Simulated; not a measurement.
# C₂H₂O₂: trial inputs and their diagnosis

Aim: try 3 inputs for C₂H₂O₂ as typed, read how each ends, and find what has to change.

Program: an electronic-structure code, Gaussian basis. Level of theory: the settings change from run to run. These are calculated values, not measurements.

## 1. The geometry

The structure was relaxed beforehand with PBE0-D4 in a triple-zeta def2 set.

SMILES `O=C=CO`, 6 atoms, charge 0, spin multiplicity 1.

Atoms are counted from 1 here; the program's logs count them from 0.

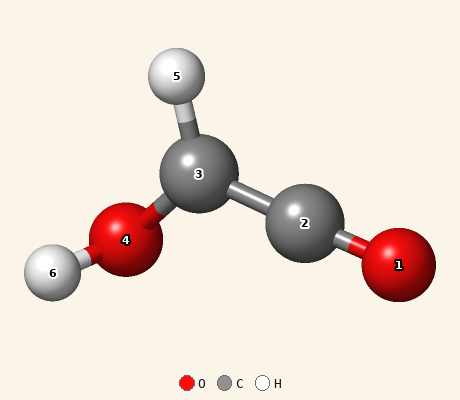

The structure; oxygen red, carbon grey, hydrogen white; atoms are numbered from 1 in the order of the file.

Geometry (Å):

```xyz
6
charge 0, multiplicity 1
O     0.6821   -1.9925    0.8002
C     0.4492   -0.9699    0.3075
C     0.2076    0.1913   -0.2667
O    -1.0883    0.6461   -0.4115
H     1.0366    0.7255   -0.7168
H    -1.2451    1.3354    0.2412
```

## 2. Input 1

in.yaml

```yaml
crystal:
  periodic: [false, false, false]
  atoms:
    - {symbol: O, position_ang: [0.477473, -1.394725, 0.480143]}
    - {symbol: C, position_ang: [0.269492, -0.581940, 0.215241]}
    - {symbol: C, position_ang: [0.145321, 0.133934, -0.186668]}
    - {symbol: O, position_ang: [-0.652963, 0.452269, -0.288062]}
    - {symbol: H, position_ang: [0.621931, 0.507851, -0.501784]}
    - {symbol: H, position_ang: [-0.747083, 0.934801, 0.144717]}
basis:
  gaussian: {orbitals: x2c-TZVPPall}
total_charge: 1
magnetization: {spin_polarized: true, initial_magnetization: 1}
hamiltonian: {xc: {name: r2SCAN}}
correlation: {method: rpa}
```

The run is started by

```bash
> dft run in.yaml --threads 2 --pin off --events-out ev --progress --plain --max-ram 4352MiB
```

The program printed:

```text
Functional definition: r2SCAN
  name "r2SCAN"
  cite "Furness, Kaplan, Ning, Perdew & Sun, J. Phys. Chem. Lett. 11, 8208 (2020) doi:10.1021/acs.jpclett.0c02405"
  cite "Furness, Kaplan, Ning, Perdew & Sun, J. Phys. Chem. Lett. 11, 9248 (2020) doi:10.1021/acs.jpclett.0c03077"
  parent r2scan
  parameter k0 = 0.174
  parameter k1 = 0.065
  parameter a1 = 4.9479
  exchange = r2scan_x(k0 = k0, k1 = k1, a1 = a1)
  correlation = r2scan_c
930 factors; integrals over basis functions are off by at most 6.8e-4 eV
mean field evaluation 1: about -6098.9247 eV, gradient 1.1e2 eV
mean field evaluation 2: about -6098.9143 eV, gradient 1.1e2 eV
mean field evaluation 4: about -6124.3091 eV, gradient 4.1e1 eV
mean field evaluation 8: about -6129.8526 eV, gradient 1.8e-1 eV
mean field evaluation 16: about -6129.8560 eV, gradient 7.0e-5 eV
mean field -6129.85597696 eV, -225.2680521876 hartree, gradient 8.6e-6 eV, S^2 0.752870; 0 other end points of the search recorded, 0 dependent functions left out
4 core orbitals not correlated: weight in the atoms' cores, before any rotation towards them, 0.999 or more for the frozen orbitals, at most 0.000 for the correlated occupied ones
reference -6100.14590073 eV, -224.1762270245 hartree; 11, 10 occupied and 137, 138 virtual orbitals, 930 factors
Total energy: -6127.59214628 eV, -225.1848579445 hartree
Relativity: scalar
```

Wall time 7 s (2 threads of Arm Neoverse V1, shared host); peak memory 0.35 GiB.

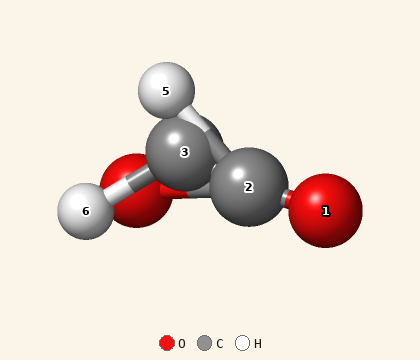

The geometry of this input.

What is wrong: It ended without an error, which proves nothing about the input. The geometry is squeezed well below its size. The shortest distance is 0.65 Å (O4–H6), against 0.96 Å in the relaxed molecule. It also asks for charge 1 and multiplicity 2, another species or state than the molecule above. Its energy is no property of the relaxed molecule. Cure: use the relaxed coordinates, and set charge and spin to those of the species named.

## 3. Input 2

in.yaml

```yaml
crystal:
  periodic: [false, false, false]
  atoms:
    - {symbol: O, position_ang: [0.682104, -1.992465, 0.800239]}
    - {symbol: C, position_ang: [0.449153, -0.969900, 0.307488]}
    - {symbol: C, position_ang: [0.207602, 0.191335, -0.266669]}
    - {symbol: O, position_ang: [-1.088271, 0.646099, -0.411517]}
    - {symbol: H, position_ang: [1.036551, 0.725502, -0.716835]}
    - {symbol: H, position_ang: [-1.245139, 1.335429, 0.241195]}
basis:
  gaussian: {orbitals: ANO-RCC-VTZP, nuclear_model: gaussian}
magnetization: {spin_polarized: true, initial_magnetization: 1}
hamiltonian: {xc: {name: CAM-B3LYP}}
accuracy: high
scf: {lower_state_search: off}
```

The command is unchanged.

The program printed:

```text
Error: a molecule whose nuclei and cores have a total charge of 30 cannot have a net charge of 0 together with 1 unpaired electrons
```

Run time: 0.05 s. Hardware: 2 threads of Arm Neoverse V1, shared host.

What is wrong: Refused before any calculation. The number of unpaired electrons doesn't fit the electron count. Fix: make charge and initial_magnetization agree: an even electron count takes an even number of unpaired electrons.

## 4. Input 3

in.yaml

```yaml
crystal:
  periodic: [false, false, false]
  atoms:
    - {symbol: D, position_ang: [0.682104, -1.992465, 0.800239]}
    - {symbol: C, position_ang: [0.449153, -0.969900, 0.307488]}
    - {symbol: C, position_ang: [0.207602, 0.191335, -0.266669]}
    - {symbol: O, position_ang: [-1.088271, 0.646099, -0.411517]}
    - {symbol: H, position_ang: [1.036551, 0.725502, -0.716835]}
    - {symbol: H, position_ang: [-1.245139, 1.335429, 0.241195]}
basis:
  gaussian: {orbitals: cc-pVDZ}
total_charge: 1
magnetization: {spin_polarized: true, initial_magnetization: 1}
hamiltonian: {xc: {name: wPBEh}}
output: {forces: true}
```

Launched as before.

The program printed:

```text
Error: YAML parse error: error: line 4 column 16: `D` is not an element symbol (H … Og, case-exact)
 --> <input>:4:16
  |
2 |   periodic: [false, false, false]
3 |   atoms:
4 |     - {symbol: D, position_ang: [0.682104, -1.992465, 0.800239]}
  |                ^ `D` is not an element symbol (H … Og, case-exact)
5 |     - {symbol: C, position_ang: [0.449153, -0.969900, 0.307488]}
6 |     - {symbol: C, position_ang: [0.207602, 0.191335, -0.266669]}
  |
```

Wall time 0.05 s (2 threads of Arm Neoverse V1, shared host).

**Diagnosis.** Refused before any calculation. An element symbol is wrong. It also asks for charge 1 and multiplicity 2, another species or state than the molecule above. Cure: correct the symbol, and set charge and spin to those of the species named.

## 5. Summary

```
input                   level      ended                                                            cause    time
    1        RPA/x2c-TZVPPall  converged                     the geometry is squeezed well below its size     7 s
    2  CAM-B3LYP/ANO-RCC-VTZP    refused  the number of unpaired electrons doesn't fit the electron count  0.05 s
    3           wPBEh/cc-pVDZ    refused                                       an element symbol is wrong  0.05 s
```

In words: 1 converged, 2 refused. A refusal costs next to no computing time. The dangerous case is the input that converges on a wrong geometry, charge, spin, basis or grid: often only a look at the input shows it.
